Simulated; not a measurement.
## Run report: In₇As₇H₂₀, geometry relaxation (part 1 of 2)

The run: geometry relaxation of In₇As₇H₂₀ (In7As7 zinc blende off sphere). Method and program: RKS PBE-D4/def2-SVP.

The geometry: GFN2-xTB start.

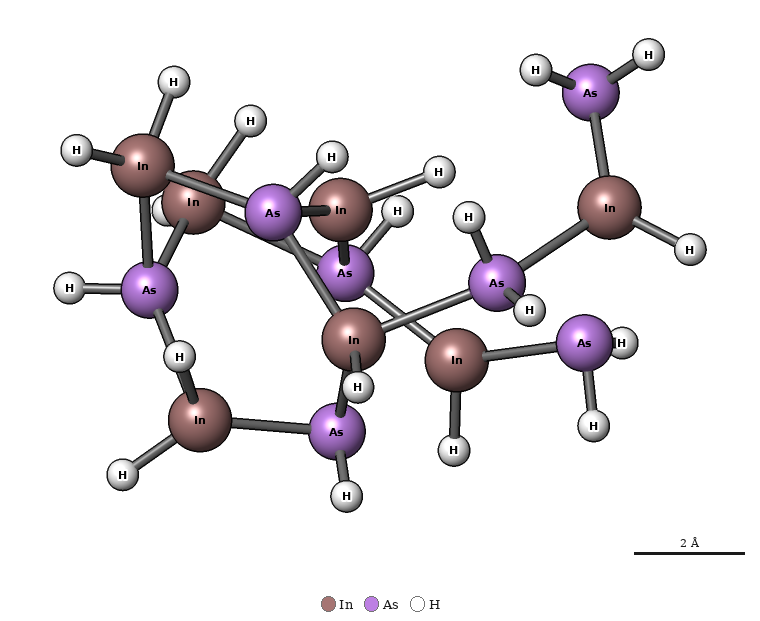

Fig. 1: The structure as given in the input (ball-and-stick view, seen at a tilt). Sticks mark near contacts.

## Key numbers

- outcome: converged
- total energy: −462322.6709 eV
- mean-field energy: −462320.4562 eV
- dispersion energy: −2.2148 eV
- HOMO: −5.79 eV
- LUMO: −2.36 eV
- largest force (length of the vector) at the end: 0.014 eV/Å
- dipole moment: 4.70 D
- hardware: 2 CPU threads and a GPU, shared host
- wall time: 4.7 min (CPU time 6.2 min)
- peak memory: 1.2 GiB

## Input file
```yaml
crystal:
  periodic: [false, false, false]
  atoms:
    - {symbol: In, position_ang: [0.940320, -4.123410, -0.035630]}
    - {symbol: In, position_ang: [-2.020500, 3.353890, -2.580650]}
    - {symbol: In, position_ang: [0.285480, -1.388150, -1.947880]}
    - {symbol: In, position_ang: [-3.024830, -0.270240, 1.023200]}
    - {symbol: In, position_ang: [1.740700, -0.718010, 4.008710]}
    - {symbol: In, position_ang: [0.702490, 0.575100, 0.910200]}
    - {symbol: In, position_ang: [4.141750, -0.965810, 1.576360]}
    - {symbol: As, position_ang: [-3.998410, 1.257600, -0.918640]}
    - {symbol: As, position_ang: [-1.292820, -2.766200, -0.315730]}
    - {symbol: As, position_ang: [2.212230, -2.617130, 2.314130]}
    - {symbol: As, position_ang: [-0.837530, 0.951690, -3.109520]}
    - {symbol: As, position_ang: [-1.239450, 4.960620, -0.682640]}
    - {symbol: As, position_ang: [2.549570, -0.364890, -0.772000]}
    - {symbol: As, position_ang: [-1.022700, -0.119170, 2.830050]}
    - {symbol: H, position_ang: [2.436270, -3.512420, -0.912050]}
    - {symbol: H, position_ang: [1.238460, -5.728050, 0.637430]}
    - {symbol: H, position_ang: [-3.191940, 3.544530, -3.959550]}
    - {symbol: H, position_ang: [0.391190, -2.161490, -3.533830]}
    - {symbol: H, position_ang: [-4.256880, -1.563820, 1.469060]}
    - {symbol: H, position_ang: [1.277150, -0.977990, 5.701380]}
    - {symbol: H, position_ang: [1.952880, 1.071250, 3.629100]}
    - {symbol: H, position_ang: [-0.100850, 2.173320, 0.145920]}
    - {symbol: H, position_ang: [5.695870, -1.544890, 0.929940]}
    - {symbol: H, position_ang: [4.287300, 0.653850, 2.288970]}
    - {symbol: H, position_ang: [-4.949040, 0.133430, -1.300410]}
    - {symbol: H, position_ang: [-5.057550, 1.763950, 0.039030]}
    - {symbol: H, position_ang: [-1.667530, -3.689700, -1.497420]}
    - {symbol: H, position_ang: [3.089400, -3.413710, 3.265800]}
    - {symbol: H, position_ang: [-0.994430, 0.795430, -4.606020]}
    - {symbol: H, position_ang: [0.519640, 1.558740, -3.371400]}
    - {symbol: H, position_ang: [0.147020, 4.624240, -1.172120]}
    - {symbol: H, position_ang: [-1.247390, 6.074430, -1.718480]}
    - {symbol: H, position_ang: [2.535940, 1.053590, -1.383070]}
    - {symbol: H, position_ang: [-1.241810, 1.379430, 3.047740]}
basis:
  gaussian: {orbitals: def2-SVP, fitting: {mean_field: def2-universal-jkfit}}
hamiltonian: {xc: pbe, dispersion: d4}
scf: {lower_state_search: "off"}
output: {orbitals: {seedname: orbitals}}
relax: {f_tol: 0.03, max_steps: 70}
```

Run as:
```bash
dft run in.yaml --threads 2 --pin off --events-out ev --progress --plain --max-ram 32768MiB --backend cuda --devices 0, --max-vram 18GiB
```

## Output
```
Functional definition: PBE
  name "PBE"
  cite "Perdew, Burke & Ernzerhof, Phys. Rev. Lett. 77, 3865 (1996) doi:10.1103/PhysRevLett.77.3865"
  parent pbe
  parameter kappa = 0.804
  parameter beta = 0.06672455060314922
  exchange = pbe_x(kappa = kappa, mu = beta*pi^2/3)
  correlation = pbe_c(beta = beta)
these checks for a lower state are left out or cut short: stability, starts, cluster_reference, orbital_swaps, neighbouring_geometries, increment
3748 factors; integrals over basis functions are off by at most 3.9e-1 eV
mean field evaluation 1: about -462309.6693 eV, gradient 5.3e1 eV
mean field evaluation 2: about -462304.6305 eV, gradient 6.2e1 eV
mean field evaluation 4: about -462317.1017 eV, gradient 6.6e0 eV
mean field evaluation 8: about -462317.2547 eV, gradient 4.6e-1 eV
mean field evaluation 16: about -462317.2658 eV, gradient 6.0e-4 eV
mean field -462317.26575564 eV, -16989.8461466221 hartree, gradient 3.0e-6 eV, S^2 0.000000; 0 other end points of the search recorded, 0 dependent functions left out
the calculation of the forces begins
reference -462317.26587029 eV, -16989.8461508352 hartree; 199, 199 occupied and 307, 307 virtual orbitals, 3748 factors
relax step   1: F+E_penalty+E_count = -462319.35206787 eV  Δ(F+E_penalty+E_count) = +0.000e0 eV  max|allowed force component| = 1.316e0 eV/Å  Δτ_max = 0.0000 Å  (20 SCF iters, accepted)
these checks for a lower state are left out or cut short: stability, starts, cluster_reference, orbital_swaps, neighbouring_geometries, increment
3748 factors; integrals over basis functions are off by at most 3.7e-1 eV
mean field -462318.24592360 eV, -16989.8821671299 hartree, gradient 1.3e-6 eV, S^2 0.000000; 0 other end points of the search recorded, 0 dependent functions left out
[... from here on the field's lines of each further geometry are left out, up to the last ...]
relax step   2: F+E_penalty+E_count = -462320.35130059 eV  Δ(F+E_penalty+E_count) = -9.992e-1 eV  max|allowed force component| = 1.014e0 eV/Å  Δτ_max = 0.1946 Å  (24 SCF iters, accepted)
relax step   3: F+E_penalty+E_count = -462321.08345702 eV  Δ(F+E_penalty+E_count) = -7.322e-1 eV  max|allowed force component| = 4.223e-1 eV/Å  Δτ_max = 0.1947 Å  (25 SCF iters, accepted)
relax step   4: F+E_penalty+E_count = -462321.51036466 eV  Δ(F+E_penalty+E_count) = -4.269e-1 eV  max|allowed force component| = 3.889e-1 eV/Å  Δτ_max = 0.1949 Å  (24 SCF iters, accepted)
relax step   5: F+E_penalty+E_count = -462321.75902330 eV  Δ(F+E_penalty+E_count) = -2.487e-1 eV  max|allowed force component| = 3.019e-1 eV/Å  Δτ_max = 0.2000 Å  (20 SCF iters, accepted)
relax step   6: F+E_penalty+E_count = -462321.93022349 eV  Δ(F+E_penalty+E_count) = -1.712e-1 eV  max|allowed force component| = 2.317e-1 eV/Å  Δτ_max = 0.1960 Å  (19 SCF iters, accepted)
relax step   7: F+E_penalty+E_count = -462322.02742719 eV  Δ(F+E_penalty+E_count) = -9.720e-2 eV  max|allowed force component| = 2.184e-1 eV/Å  Δτ_max = 0.1965 Å  (19 SCF iters, accepted)
relax step   8: F+E_penalty+E_count = -462322.09398029 eV  Δ(F+E_penalty+E_count) = -6.655e-2 eV  max|allowed force component| = 1.079e-1 eV/Å  Δτ_max = 0.1957 Å  (19 SCF iters, accepted)
relax step   9: F+E_penalty+E_count = -462322.14766722 eV  Δ(F+E_penalty+E_count) = -5.369e-2 eV  max|allowed force component| = 1.336e-1 eV/Å  Δτ_max = 0.1955 Å  (19 SCF iters, accepted)
relax step  10: F+E_penalty+E_count = -462322.20783431 eV  Δ(F+E_penalty+E_count) = -6.017e-2 eV  max|allowed force component| = 1.355e-1 eV/Å  Δτ_max = 0.1951 Å  (19 SCF iters, accepted)
relax step  11: F+E_penalty+E_count = -462322.28022972 eV  Δ(F+E_penalty+E_count) = -7.240e-2 eV  max|allowed force component| = 2.308e-1 eV/Å  Δτ_max = 0.1952 Å  (20 SCF iters, accepted)
relax step  12: F+E_penalty+E_count = -462322.36233058 eV  Δ(F+E_penalty+E_count) = -8.210e-2 eV  max|allowed force component| = 3.335e-1 eV/Å  Δτ_max = 0.1952 Å  (20 SCF iters, accepted)
relax step  13: F+E_penalty+E_count = -462322.44926961 eV  Δ(F+E_penalty+E_count) = -8.694e-2 eV  max|allowed force component| = 2.044e-1 eV/Å  Δτ_max = 0.1949 Å  (20 SCF iters, accepted)
relax step  14: F+E_penalty+E_count = -462322.47647665 eV  Δ(F+E_penalty+E_count) = -2.721e-2 eV  max|allowed force component| = 1.720e-1 eV/Å  Δτ_max = 0.1998 Å  (20 SCF iters, accepted)
relax step  15: F+E_penalty+E_count = -462322.50267576 eV  Δ(F+E_penalty+E_count) = -2.620e-2 eV  max|allowed force component| = 2.339e-1 eV/Å  Δτ_max = 0.1937 Å  (19 SCF iters, accepted)
relax step  16: F+E_penalty+E_count = -462322.53564041 eV  Δ(F+E_penalty+E_count) = -3.296e-2 eV  max|allowed force component| = 1.516e-1 eV/Å  Δτ_max = 0.0905 Å  (18 SCF iters, accepted)
relax step  17: F+E_penalty+E_count = -462322.57458478 eV  Δ(F+E_penalty+E_count) = -3.894e-2 eV  max|allowed force component| = 5.054e-2 eV/Å  Δτ_max = 0.2000 Å  (18 SCF iters, accepted)
relax step  18: F+E_penalty+E_count = -462322.59615534 eV  Δ(F+E_penalty+E_count) = -2.157e-2 eV  max|allowed force component| = 9.084e-2 eV/Å  Δτ_max = 0.1951 Å  (18 SCF iters, accepted)
relax step  19: F+E_penalty+E_count = -462322.61061305 eV  Δ(F+E_penalty+E_count) = -1.446e-2 eV  max|allowed force component| = 1.535e-1 eV/Å  Δτ_max = 0.1950 Å  (18 SCF iters, accepted)
relax step  20: F+E_penalty+E_count = -462322.61989166 eV  Δ(F+E_penalty+E_count) = -9.279e-3 eV  max|allowed force component| = 1.897e-1 eV/Å  Δτ_max = 0.1762 Å  (18 SCF iters, accepted)
relax step  21: F+E_penalty+E_count = -462322.62832869 eV  Δ(F+E_penalty+E_count) = -8.437e-3 eV  max|allowed force component| = 1.802e-1 eV/Å  Δτ_max = 0.1705 Å  (19 SCF iters, accepted)
relax step  22: F+E_penalty+E_count = -462322.63555276 eV  Δ(F+E_penalty+E_count) = -7.224e-3 eV  max|allowed force component| = 1.399e-1 eV/Å  Δτ_max = 0.1859 Å  (19 SCF iters, accepted)
relax step  23: F+E_penalty+E_count = -462322.62798839 eV  Δ(F+E_penalty+E_count) = +7.564e-3 eV  max|allowed force component| = 1.266e-1 eV/Å  Δτ_max = 0.1987 Å  (19 SCF iters, rejected (line search))
relax step  24: F+E_penalty+E_count = -462322.64632092 eV  Δ(F+E_penalty+E_count) = -1.077e-2 eV  max|allowed force component| = 4.388e-2 eV/Å  Δτ_max = 0.0963 Å  (18 SCF iters, accepted)
relax step  25: F+E_penalty+E_count = -462322.64790735 eV  Δ(F+E_penalty+E_count) = -1.586e-3 eV  max|allowed force component| = 3.671e-2 eV/Å  Δτ_max = 0.0521 Å  (18 SCF iters, accepted)
relax step  26: F+E_penalty+E_count = -462322.64918425 eV  Δ(F+E_penalty+E_count) = -1.277e-3 eV  max|allowed force component| = 3.562e-2 eV/Å  Δτ_max = 0.0500 Å  (18 SCF iters, accepted)
relax step  27: F+E_penalty+E_count = -462322.65095680 eV  Δ(F+E_penalty+E_count) = -1.773e-3 eV  max|allowed force component| = 9.983e-2 eV/Å  Δτ_max = 0.1028 Å  (18 SCF iters, accepted)
relax step  28: F+E_penalty+E_count = -462322.65208516 eV  Δ(F+E_penalty+E_count) = -1.128e-3 eV  max|allowed force component| = 1.039e-1 eV/Å  Δτ_max = 0.0313 Å  (19 SCF iters, accepted)
relax step  29: F+E_penalty+E_count = -462322.65461611 eV  Δ(F+E_penalty+E_count) = -2.531e-3 eV  max|allowed force component| = 1.452e-1 eV/Å  Δτ_max = 0.1031 Å  (18 SCF iters, accepted)
relax step  30: F+E_penalty+E_count = -462322.64973342 eV  Δ(F+E_penalty+E_count) = +4.883e-3 eV  max|allowed force component| = 2.769e-1 eV/Å  Δτ_max = 0.1759 Å  (18 SCF iters, rejected (line search))
relax step  31: F+E_penalty+E_count = -462322.65467358 eV  Δ(F+E_penalty+E_count) = -5.747e-5 eV  max|allowed force component| = 8.641e-2 eV/Å  Δτ_max = 0.0859 Å  (18 SCF iters, accepted)
relax step  32: F+E_penalty+E_count = -462322.65891400 eV  Δ(F+E_penalty+E_count) = -4.240e-3 eV  max|allowed force component| = 1.108e-1 eV/Å  Δτ_max = 0.0889 Å  (18 SCF iters, accepted)
relax step  33: F+E_penalty+E_count = -462322.66010511 eV  Δ(F+E_penalty+E_count) = -1.191e-3 eV  max|allowed force component| = 9.432e-2 eV/Å  Δτ_max = 0.0421 Å  (19 SCF iters, accepted)
relax step  34: F+E_penalty+E_count = -462322.66128993 eV  Δ(F+E_penalty+E_count) = -1.185e-3 eV  max|allowed force component| = 8.493e-2 eV/Å  Δτ_max = 0.0409 Å  (18 SCF iters, accepted)
relax step  35: F+E_penalty+E_count = -462322.66333977 eV  Δ(F+E_penalty+E_count) = -2.050e-3 eV  max|allowed force component| = 7.726e-2 eV/Å  Δτ_max = 0.1317 Å  (18 SCF iters, accepted)
relax step  36: F+E_penalty+E_count = -462322.66427864 eV  Δ(F+E_penalty+E_count) = -9.389e-4 eV  max|allowed force component| = 9.848e-2 eV/Å  Δτ_max = 0.0570 Å  (19 SCF iters, accepted)
relax step  37: F+E_penalty+E_count = -462322.66562217 eV  Δ(F+E_penalty+E_count) = -1.344e-3 eV  max|allowed force component| = 1.439e-1 eV/Å  Δτ_max = 0.1174 Å  (18 SCF iters, accepted)
relax step  38: F+E_penalty+E_count = -462322.66661229 eV  Δ(F+E_penalty+E_count) = -9.901e-4 eV  max|allowed force component| = 1.347e-1 eV/Å  Δτ_max = 0.0372 Å  (19 SCF iters, accepted)
relax step  39: F+E_penalty+E_count = -462322.66623621 eV  Δ(F+E_penalty+E_count) = +3.761e-4 eV  max|allowed force component| = 8.573e-2 eV/Å  Δτ_max = 0.0806 Å  (18 SCF iters, rejected (line search))
relax step  40: F+E_penalty+E_count = -462322.66862911 eV  Δ(F+E_penalty+E_count) = -2.017e-3 eV  max|allowed force component| = 2.260e-2 eV/Å  Δτ_max = 0.0385 Å  (19 SCF iters, accepted)
relax step  41: F+E_penalty+E_count = -462322.66982641 eV  Δ(F+E_penalty+E_count) = -1.197e-3 eV  max|allowed force component| = 3.181e-2 eV/Å  Δτ_max = 0.0810 Å  (18 SCF iters, accepted)
relax step  42: F+E_penalty+E_count = -462322.67026157 eV  Δ(F+E_penalty+E_count) = -4.352e-4 eV  max|allowed force component| = 8.250e-2 eV/Å  Δτ_max = 0.0924 Å  (18 SCF iters, accepted)
the calculation of the forces begins
reference -462320.45594969 eV, -16989.9633840907 hartree; 199, 199 occupied and 307, 307 virtual orbitals, 3748 factors
relax step  43: F+E_penalty+E_count = -462322.67061600 eV  Δ(F+E_penalty+E_count) = -3.544e-4 eV  max|allowed force component| = 3.669e-2 eV/Å  Δτ_max = 0.0076 Å  (14 SCF iters, accepted)
these checks for a lower state are left out or cut short: stability, starts, cluster_reference, orbital_swaps, neighbouring_geometries, increment
3748 factors; integrals over basis functions are off by at most 3.6e-1 eV
mean field evaluation 320: about -462320.4372 eV, gradient 3.5e-3 eV
mean field -462320.45605976 eV, -16989.9633881359 hartree, gradient 2.2e-6 eV, S^2 0.000000; 0 other end points of the search recorded, 0 dependent functions left out
the calculation of the forces begins
reference -462320.45617854 eV, -16989.9633925011 hartree; 199, 199 occupied and 307, 307 virtual orbitals, 3748 factors
relax step  44: F+E_penalty+E_count = -462322.67081316 eV  Δ(F+E_penalty+E_count) = -1.972e-4 eV  max|allowed force component| = 1.194e-2 eV/Å  Δτ_max = 0.0213 Å  (19 SCF iters, accepted)
```

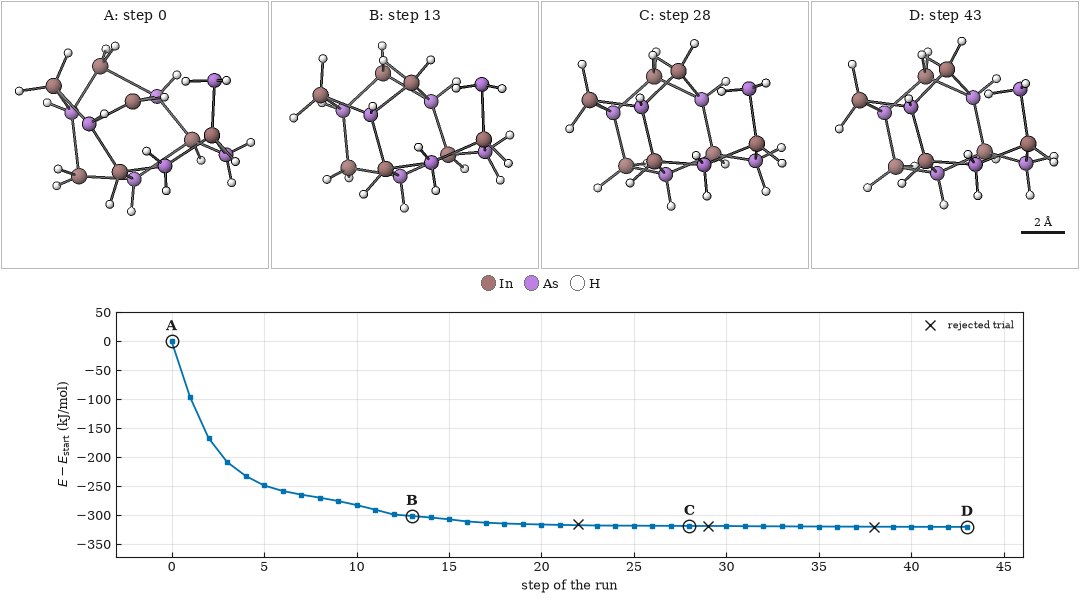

Fig. 2: Frames of the relaxation (ball-and-stick view, seen at a tilt) above the curves, on which the letters mark them (the first geometry is step 0 here and step 1 in the log).

Hardware used: one NVIDIA H100 GPU, with 2 threads of AMD EPYC 7R13. The machine and GPU were shared, and the program was a development build.
